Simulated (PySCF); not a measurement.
**COS: a look at the electrons**

For COS, the scripts below see where an electron leaves and enters, analyse its density (charges, bond critical points, surface potential), localise its valence orbitals, compute its lowest excited states and pull one bond apart with RHF, UHF and CASSCF.

Method: levels as typed in each script, gas phase, geometry from GFN2-xTB; program: PySCF 2.14.0.

**The experiment to reproduce.**

Microwave absorption spectroscopy gives ground-state bond lengths of $116 \pm 2$ pm for O–C and $156 \pm 3$ pm for C–S, quoted from earlier work [4]. These margins are unusually wide for microwave work on so small a molecule.

Laser-induced electron diffraction images the molecule within femtoseconds of ionization. For a cold beam of nearly pure ground-state OCS, a fit of scattering theory to the data gives $115 \pm 3$ pm for O–C and $155 \pm 4$ pm for C–S [4]. Both agree with the microwave values within the uncertainties. Freeing the O–S distance in the fit gives 270 pm, which the source takes as a linear molecule without sign of stretching [4].

Infrared spectroscopy of ices gives band positions for OCS in condensed surroundings. The C–O stretch lies at $2049\ \mathrm{cm^{-1}}$ in solid OCS on compact amorphous solid water at 10 K [2], and near $2040\ \mathrm{cm^{-1}}$ for OCS formed in irradiated CO:H$_2$S ice at 6 and 25 K [3]. In irradiated $^{13}$C$^{18}$O:CS$_2$ ice at 7 K, $^{18}$O$^{13}$CS is clearly identified at $1955\ \mathrm{cm^{-1}}$, whereas the $^{18}$OCS feature at $2009\ \mathrm{cm^{-1}}$ overlaps with C$_3$S$_2$ bands [3]. A band at $860\ \mathrm{cm^{-1}}$, seen when OCS and H atoms are codeposited on the water ice at 10 K, is assigned to the C–S stretch [2]. A harmonic calculation on the free molecule should place the C–O stretch higher, because anharmonicity lowers the fundamental by roughly $30\ \mathrm{cm^{-1}}$ and the ice lowers it further.

Infrared measurements in liquid argon give complexation enthalpies, from which energies for the isolated tetrel-bonded complexes are derived with large computed solvation, thermal and zero-point corrections: $-14.1 \pm 0.9$ kJ/mol with trimethylamine and $-13.6 \pm 1.2$ kJ/mol with dimethyl ether [1]. The difference lies within the uncertainties.

The experimental dipole moment, quoted from earlier work, is 0.715 D, described as pointing from O to S [1].

Sources

[1] "A Combined Experimental/Quantum-Chemical Study of Tetrel, Pnictogen, and Chalcogen Bonds of Linear Triatomic Molecules" (2021, doi:10.3390/molecules26226767)
[2] "Successive H-atom addition to solid OCS on compact amorphous solid water" (2021, arXiv:2109.02296)
[3] "Ice origins of OCS and chemistry of CS2-bearing ice mantles" (2024, arXiv:2410.07736)
[4] "Atomic-resolution imaging of carbonyl sulfide by laser-induced electron diffraction" (2019, arXiv:1905.03541)

The values used for the comparison:

From “Electric Dipole Moments from Stark Effect in Supersonic Expansion: n-Propanol, n-Butanol, and n-Butyl Cyanide”, 2023, pmc:9961461, for the gas of COS: dipole moment 0.715196 ± 0.00001 D.

The results are compared with them further down.

### Step 1. Starting geometry

SMILES `O=C=S`, 3 atoms, charge 0, spin multiplicity 1.

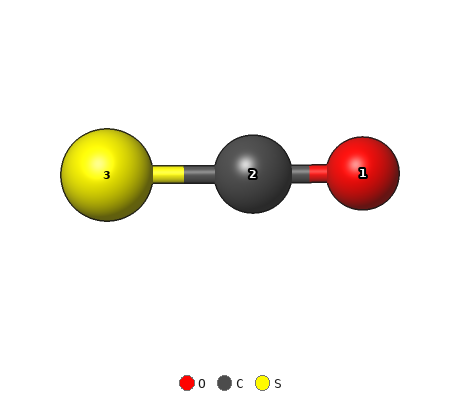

The structure; oxygen red, carbon dark grey, sulfur yellow; atoms are numbered from 1 in the order of the file.

As a file:

```xyz
3

O    -1.66689   -0.00001    0.00000
C    -0.51281    0.00002    0.00000
S     1.02575    0.00000    0.00000
```

### Step 2. Removing and adding an electron (TPSS/def2-svpd)

Contents of input.py:

```python
import numpy as np
from pyscf import gto, scf, dft
from pyscf.scf import atom_ks, atom_hf
from scipy.linalg import block_diag

def solve(mol, dm0=None, hcore=None):
    mf = (dft.UKS if mol.spin else dft.RKS)(mol, xc='tpss')
    mf.grids.level = 3
    mf = mf.density_fit(auxbasis='def2-universal-jkfit')
    mf.conv_tol, mf.max_cycle = 1e-8, 80
    if hcore is not None:
        mf.get_hcore = lambda *args: hcore
    mf.kernel(dm0)
    if not mf.converged:
        mf = mf.newton().run(mf.mo_coeff, mf.mo_occ, max_cycle=30)
    assert mf.converged, 'SCF not converged'
    return mf

mol = gto.M(atom='''
O     -1.66689    -0.00001     0.00000
C     -0.51281     0.00002     0.00000
S      1.02575     0.00000     0.00000
''', basis='def2-svpd', charge=0, spin=0, verbose=4)
mf = solve(mol)
out = dict(e0=mf.e_tot, dm0=mf.make_rdm1(), c=mf.mo_coeff, occ=mf.mo_occ, eps=mf.mo_energy)
for name, dq, spin in [('cation', 1, 1), ('anion', -1, 1)]:
    ion = mol.copy().set(charge=mol.charge + dq, spin=spin).build()
    mi = solve(ion)
    if spin and dq > 0 and mol.nao < 130:
        c, _, stable, _ = mi.stability(return_status=True)
        if not stable:
            mi = solve(ion, mi.make_rdm1(c, mi.mo_occ))
    print(name, 'vertical energy change / eV', (mi.e_tot - mf.e_tot) * 27.211386)
    out.update({'e_' + name: mi.e_tot, 'dm_' + name: mi.make_rdm1(), 's2_' + name: mi.spin_square()[0], 'eps_' + name: mi.mo_energy, 'occ_' + name: mi.mo_occ})
# spherically averaged free atoms, for the promolecule
atm = atom_ks.get_atm_nrks(mol, xc='tpss')
pro = block_diag(*[(atm[a[0]][2] * atm[a[0]][3]) @ atm[a[0]][2].T for a in mol._atom])
np.savez('result.npz', pro=pro, **out)
```

Command:

```sh
OMP_NUM_THREADS=1 python input.py
```

The program printed:

```text
[ENV] PYSCF_TMPDIR <dir>
[ENV] PYSCF_MAX_MEMORY 1650
[INPUT] verbose = 4
[INPUT] num. atoms = 3
[INPUT] num. electrons = 30
[INPUT] charge = 0
[INPUT] spin (= nelec alpha-beta = 2S) = 0
[INPUT] symmetry False subgroup None
[INPUT] Mole.unit = angstrom
[INPUT] Symbol           X                Y                Z      unit          X                Y                Z       unit  Magmom
[INPUT]  1 O     -1.666890000000  -0.000010000000   0.000000000000 AA   -3.149965579776  -0.000018897261   0.000000000000 Bohr   0.0
[INPUT]  2 C     -0.512810000000   0.000020000000   0.000000000000 AA   -0.969070453938   0.000037794522   0.000000000000 Bohr   0.0
[INPUT]  3 S      1.025750000000   0.000000000000   0.000000000000 AA    1.938386572273   0.000000000000   0.000000000000 Bohr   0.0

nuclear repulsion = 80.1833478202629
number of shells = 28
number of NR pGTOs = 108
number of NR cGTOs = 70
basis = def2-svpd
ecp = {}

******** <class 'pyscf.df.df_jk.DFRKS'> ********
method = DFRKS
initial guess = minao
damping factor = 0
level_shift factor = 0
DIIS = <class 'pyscf.scf.diis.CDIIS'>
diis_start_cycle = 1
diis_space = 8
diis_damp = 0
SCF conv_tol = 1e-08
SCF conv_tol_grad = None
SCF max_cycles = 80
direct_scf = False
XC library pyscf.dft.libxc version 7.0.0
    S. Lehtola, C. Steigemann, M. J.T. Oliveira, and M. A.L. Marques.,  SoftwareX 7, 1–5 (2018)
XC functionals = tpss
    J. Tao, J. P. Perdew, V. N. Staroverov, and G. E. Scuseria.,  Phys. Rev. Lett. 91, 146401 (2003)
    J. P. Perdew, J. Tao, V. N. Staroverov, and G. E. Scuseria.,  J. Chem. Phys. 120, 6898 (2004)
    J. Tao, J. P. Perdew, V. N. Staroverov, and G. E. Scuseria.,  Phys. Rev. Lett. 91, 146401 (2003)
    J. P. Perdew, J. Tao, V. N. Staroverov, and G. E. Scuseria.,  J. Chem. Phys. 120, 6898 (2004)
radial grids:
    Treutler-Ahlrichs [JCP 102, 346 (1995); DOI:10.1063/1.469408] (M4) radial grids

becke partition: Becke, JCP 88, 2547 (1988); DOI:10.1063/1.454033
pruning grids: <function nwchem_prune at 0x7eb2ff58f740>
grids dens level: 3
symmetrized grids: False
atomic radii adjust function: <function treutler_atomic_radii_adjust at 0x7eb2ff58fce0>
small_rho_cutoff = 0
Set gradient conv threshold to 0.0001
Initial guess from minao.
tot grids = 47080
init E= -511.835824528373
[... the frontier-level lines of each cycle are left out ...]
cycle= 1 E= -511.307524599509  delta_E= 0.528  |g|= 0.624  |ddm|= 2.46
cycle= 2 E= -510.46466809692  delta_E= 0.843  |g|= 2.07  |ddm|= 1.67
cycle= 3 E= -511.36020592839  delta_E= -0.896  |g|= 0.258  |ddm|= 1.52
cycle= 4 E= -511.372654072076  delta_E= -0.0124  |g|= 0.171  |ddm|= 0.467
cycle= 5 E= -511.381496305208  delta_E= -0.00884  |g|= 0.0296  |ddm|=  0.2
cycle= 6 E= -511.381745575804  delta_E= -0.000249  |g|= 0.00466  |ddm|= 0.0366
cycle= 7 E= -511.381752734493  delta_E= -7.16e-06  |g|= 0.000498  |ddm|= 0.00688
cycle= 8 E= -511.381752825822  delta_E= -9.13e-08  |g|= 7.38e-05  |ddm|= 0.000983
cycle= 9 E= -511.381752827131  delta_E= -1.31e-09  |g|= 8.95e-06  |ddm|= 0.000135
Extra cycle  E= -511.381752826875  delta_E= 2.56e-10  |g|= 3.28e-05  |ddm|= 3.73e-05
converged SCF energy = -511.381752826875

******** <class 'pyscf.df.df_jk.DFUKS'> ********
method = DFUKS
initial guess = minao
damping factor = 0
level_shift factor = 0
DIIS = <class 'pyscf.scf.diis.CDIIS'>
diis_start_cycle = 1
diis_space = 8
diis_damp = 0
SCF conv_tol = 1e-08
SCF conv_tol_grad = None
SCF max_cycles = 80
direct_scf = False
number electrons alpha = 15  beta = 14
XC library pyscf.dft.libxc version 7.0.0
    S. Lehtola, C. Steigemann, M. J.T. Oliveira, and M. A.L. Marques.,  SoftwareX 7, 1–5 (2018)
XC functionals = tpss
    J. Tao, J. P. Perdew, V. N. Staroverov, and G. E. Scuseria.,  Phys. Rev. Lett. 91, 146401 (2003)
    J. P. Perdew, J. Tao, V. N. Staroverov, and G. E. Scuseria.,  J. Chem. Phys. 120, 6898 (2004)
    J. Tao, J. P. Perdew, V. N. Staroverov, and G. E. Scuseria.,  Phys. Rev. Lett. 91, 146401 (2003)
    J. P. Perdew, J. Tao, V. N. Staroverov, and G. E. Scuseria.,  J. Chem. Phys. 120, 6898 (2004)
radial grids:
    Treutler-Ahlrichs [JCP 102, 346 (1995); DOI:10.1063/1.469408] (M4) radial grids

becke partition: Becke, JCP 88, 2547 (1988); DOI:10.1063/1.454033
pruning grids: <function nwchem_prune at 0x7eb2ff58f740>
grids dens level: 3
symmetrized grids: False
atomic radii adjust function: <function treutler_atomic_radii_adjust at 0x7eb2ff58fce0>
small_rho_cutoff = 0
Set gradient conv threshold to 0.0001
tot grids = 47080
init E= -511.835824528373



cycle= 1 E= -510.857057881564  delta_E= 0.979  |g|= 0.468  |ddm|= 1.78
cycle= 2 E= -509.453489751826  delta_E=  1.4  |g|= 1.73  |ddm|= 1.61
cycle= 3 E= -510.955342147082  delta_E= -1.5  |g|= 0.112  |ddm|= 1.35
cycle= 4 E= -510.952603177102  delta_E= 0.00274  |g|= 0.128  |ddm|= 0.263
cycle= 5 E= -510.963101250387  delta_E= -0.0105  |g|= 0.0175  |ddm|= 0.172
cycle= 6 E= -510.963270618724  delta_E= -0.000169  |g|= 0.00699  |ddm|= 0.0313
cycle= 7 E= -510.963310613239  delta_E= -4e-05  |g|= 0.00136  |ddm|= 0.0111
cycle= 8 E= -510.963312909315  delta_E= -2.3e-06  |g|= 0.000465  |ddm|= 0.00323
cycle= 9 E= -510.963313069624  delta_E= -1.6e-07  |g|= 0.000192  |ddm|= 0.00091
...
cycle= 6 E= -511.329965543675  delta_E= -0.00338  |g|= 0.0445  |ddm|= 0.137
cycle= 7 E= -511.331315026028  delta_E= -0.00135  |g|= 0.00974  |ddm|= 0.131
cycle= 8 E= -511.331392002735  delta_E= -7.7e-05  |g|= 0.00217  |ddm|= 0.0441
cycle= 9 E= -511.331395605294  delta_E= -3.6e-06  |g|= 0.000883  |ddm|= 0.00958
cycle= 10 E= -511.331396033016  delta_E= -4.28e-07  |g|= 0.000291  |ddm|= 0.00184
cycle= 11 E= -511.331396095832  delta_E= -6.28e-08  |g|= 2.5e-05  |ddm|= 0.00191
cycle= 12 E= -511.331396096562  delta_E= -7.3e-10  |g|= 1.14e-05  |ddm|= 0.00123
Extra cycle  E= -511.33139609633  delta_E= 2.33e-10  |g|= 3.37e-05  |ddm|= 0.00137
converged SCF energy = -511.33139609633  <S^2> = 0.75371917  2S+1 = 2.0037157
anion vertical energy change / eV 1.3702764325608223
Spherically averaged atomic KS for {'C', 'O', 'S'}

******** <class 'pyscf.scf.atom_ks.AtomSphAverageRKS'> ********
method = AtomSphAverageRKS
initial guess = vsap
damping factor = 0
level_shift factor = 0
diis_start_cycle = 1
diis_space = 12
SCF conv_tol = 1e-09
SCF conv_tol_grad = None
SCF max_cycles = 50
direct_scf = True
direct_scf_tol = 1e-13
XC library pyscf.dft.libxc version 7.0.0
    S. Lehtola, C. Steigemann, M. J.T. Oliveira, and M. A.L. Marques.,  SoftwareX 7, 1–5 (2018)
XC functionals = tpss
    J. Tao, J. P. Perdew, V. N. Staroverov, and G. E. Scuseria.,  Phys. Rev. Lett. 91, 146401 (2003)
    J. P. Perdew, J. Tao, V. N. Staroverov, and G. E. Scuseria.,  J. Chem. Phys. 120, 6898 (2004)
    J. Tao, J. P. Perdew, V. N. Staroverov, and G. E. Scuseria.,  Phys. Rev. Lett. 91, 146401 (2003)
    J. P. Perdew, J. Tao, V. N. Staroverov, and G. E. Scuseria.,  J. Chem. Phys. 120, 6898 (2004)
radial grids:
    Treutler-Ahlrichs [JCP 102, 346 (1995); DOI:10.1063/1.469408] (M4) radial grids

becke partition: Becke, JCP 88, 2547 (1988); DOI:10.1063/1.454033
pruning grids: <function nwchem_prune at 0x7eb2ff58f740>
grids dens level: 3
symmetrized grids: False
atomic radii adjust function: <function treutler_atomic_radii_adjust at 0x7eb2ff58fce0>
User specified grid scheme (100, 434)
small_rho_cutoff = 0
Set gradient conv threshold to 3.16228e-05
tot grids = 24752
init E= 5.25777419559054
cycle= 1 E= 5.25716322321856  delta_E= -0.000611  |g|=    0  |ddm|= 0.213
cycle= 2 E= 5.25815052592593  delta_E= 0.000987  |g|=    0  |ddm|= 0.195
cycle= 3 E= 5.25252108408746  delta_E= -0.00563  |g|=    0  |ddm|= 0.0971
cycle= 4 E= 5.2525222886667  delta_E= 1.2e-06  |g|=    0  |ddm|= 0.00833
cycle= 5 E= 5.25251232196688  delta_E= -9.97e-06  |g|=    0  |ddm|= 0.00417
cycle= 6 E= 5.25251232332917  delta_E= 1.36e-09  |g|=    0  |ddm|= 0.000276
cycle= 7 E= 5.25251231241805  delta_E= -1.09e-08  |g|=    0  |ddm|= 0.000148
cycle= 8 E= 5.25251231240527  delta_E= -1.28e-11  |g|=    0  |ddm|= 3.55e-06
Extra cycle  E= 5.25251231240543  delta_E= 1.56e-13  |g|=    0  |ddm|= 3.23e-06
Atomic HF for atom  O  converged. SCF energy = 5.25251231240543

******** <class 'pyscf.scf.atom_ks.AtomSphAverageRKS'> ********
method = AtomSphAverageRKS
initial guess = vsap
damping factor = 0
level_shift factor = 0
diis_start_cycle = 1
diis_space = 12
SCF conv_tol = 1e-09
SCF conv_tol_grad = None
SCF max_cycles = 50
direct_scf = True
direct_scf_tol = 1e-13
XC library pyscf.dft.libxc version 7.0.0
    S. Lehtola, C. Steigemann, M. J.T. Oliveira, and M. A.L. Marques.,  SoftwareX 7, 1–5 (2018)
XC functionals = tpss
    J. Tao, J. P. Perdew, V. N. Staroverov, and G. E. Scuseria.,  Phys. Rev. Lett. 91, 146401 (2003)
    J. P. Perdew, J. Tao, V. N. Staroverov, and G. E. Scuseria.,  J. Chem. Phys. 120, 6898 (2004)
    J. Tao, J. P. Perdew, V. N. Staroverov, and G. E. Scuseria.,  Phys. Rev. Lett. 91, 146401 (2003)
    J. P. Perdew, J. Tao, V. N. Staroverov, and G. E. Scuseria.,  J. Chem. Phys. 120, 6898 (2004)
radial grids:
    Treutler-Ahlrichs [JCP 102, 346 (1995); DOI:10.1063/1.469408] (M4) radial grids

becke partition: Becke, JCP 88, 2547 (1988); DOI:10.1063/1.454033
pruning grids: <function nwchem_prune at 0x7eb2ff58f740>
grids dens level: 3
symmetrized grids: False
atomic radii adjust function: <function treutler_atomic_radii_adjust at 0x7eb2ff58fce0>
User specified grid scheme (100, 434)
small_rho_cutoff = 0
Set gradient conv threshold to 3.16228e-05
tot grids = 24752
init E= 42.4587345497561
cycle= 1 E= 42.4375263026126  delta_E= -0.0212  |g|=    0  |ddm|= 0.59
cycle= 2 E= 42.4316440068987  delta_E= -0.00588  |g|=    0  |ddm|= 0.337
cycle= 3 E= 42.4287045058836  delta_E= -0.00294  |g|=    0  |ddm|= 0.163
cycle= 4 E= 42.4284588549061  delta_E= -0.000246  |g|=    0  |ddm|= 0.0667
cycle= 5 E= 42.4283433878974  delta_E= -0.000115  |g|=    0  |ddm|= 0.0331
cycle= 6 E= 42.4283329911  delta_E= -1.04e-05  |g|=    0  |ddm|= 0.0136
cycle= 7 E= 42.4283281637054  delta_E= -4.83e-06  |g|=    0  |ddm|= 0.0068
cycle= 8 E= 42.4283277223252  delta_E= -4.41e-07  |g|=    0  |ddm|= 0.0028
cycle= 9 E= 42.4283275178995  delta_E= -2.04e-07  |g|=    0  |ddm|= 0.0014
cycle= 10 E= 42.4283274991493  delta_E= -1.88e-08  |g|=    0  |ddm|= 0.000577
cycle= 11 E= 42.4283274904696  delta_E= -8.68e-09  |g|=    0  |ddm|= 0.000289
cycle= 12 E= 42.428327489673  delta_E= -7.97e-10  |g|=    0  |ddm|= 0.000119
Extra cycle  E= 42.4283274893978  delta_E= -2.75e-10  |g|=    0  |ddm|= 6.99e-05
Atomic HF for atom  C  converged. SCF energy = 42.4283274893978

******** <class 'pyscf.scf.atom_ks.AtomSphAverageRKS'> ********
method = AtomSphAverageRKS
initial guess = vsap
damping factor = 0
level_shift factor = 0
diis_start_cycle = 1
diis_space = 12
SCF conv_tol = 1e-09
SCF conv_tol_grad = None
SCF max_cycles = 50
direct_scf = True
direct_scf_tol = 1e-13
XC library pyscf.dft.libxc version 7.0.0
    S. Lehtola, C. Steigemann, M. J.T. Oliveira, and M. A.L. Marques.,  SoftwareX 7, 1–5 (2018)
XC functionals = tpss
    J. Tao, J. P. Perdew, V. N. Staroverov, and G. E. Scuseria.,  Phys. Rev. Lett. 91, 146401 (2003)
    J. P. Perdew, J. Tao, V. N. Staroverov, and G. E. Scuseria.,  J. Chem. Phys. 120, 6898 (2004)
    J. Tao, J. P. Perdew, V. N. Staroverov, and G. E. Scuseria.,  Phys. Rev. Lett. 91, 146401 (2003)
    J. P. Perdew, J. Tao, V. N. Staroverov, and G. E. Scuseria.,  J. Chem. Phys. 120, 6898 (2004)
radial grids:
    Treutler-Ahlrichs [JCP 102, 346 (1995); DOI:10.1063/1.469408] (M4) radial grids

becke partition: Becke, JCP 88, 2547 (1988); DOI:10.1063/1.454033
pruning grids: <function nwchem_prune at 0x7eb2ff58f740>
grids dens level: 3
symmetrized grids: False
atomic radii adjust function: <function treutler_atomic_radii_adjust at 0x7eb2ff58fce0>
User specified grid scheme (100, 434)
small_rho_cutoff = 0
Set gradient conv threshold to 3.16228e-05
tot grids = 23744
init E= -317.773749965423
cycle= 1 E= -317.775999300728  delta_E= -0.00225  |g|=    0  |ddm|= 0.179
cycle= 2 E= -317.776422426715  delta_E= -0.000423  |g|=    0  |ddm|= 0.138
cycle= 3 E= -317.776819138781  delta_E= -0.000397  |g|=    0  |ddm|= 0.0675
cycle= 4 E= -317.776828835611  delta_E= -9.7e-06  |g|=    0  |ddm|= 0.0203
cycle= 5 E= -317.776837839545  delta_E= -9e-06  |g|=    0  |ddm|= 0.0102
cycle= 6 E= -317.776838055841  delta_E= -2.16e-07  |g|=    0  |ddm|= 0.00304
cycle= 7 E= -317.77683825615  delta_E= -2e-07  |g|=    0  |ddm|= 0.00152
cycle= 8 E= -317.776838260966  delta_E= -4.82e-09  |g|=    0  |ddm|= 0.000454
cycle= 9 E= -317.776838265549  delta_E= -4.58e-09  |g|=    0  |ddm|= 0.000162
cycle= 10 E= -317.776838265481  delta_E= 6.81e-11  |g|=    0  |ddm|= 5.92e-05
Extra cycle  E= -317.77683826556  delta_E= -7.84e-11  |g|=    0  |ddm|= 5.76e-05
Atomic HF for atom  S  converged. SCF energy = -317.77683826556
```

It took 65 s on 1 thread of Intel Xeon Platinum 8259CL at 2.50GHz (Skylake/Cascade Lake), shared host; peak memory 0.35 GiB.

The free atoms at the end serve only for the promolecule density; their printed energies are not used.

(Continued in part 2 of 4.)
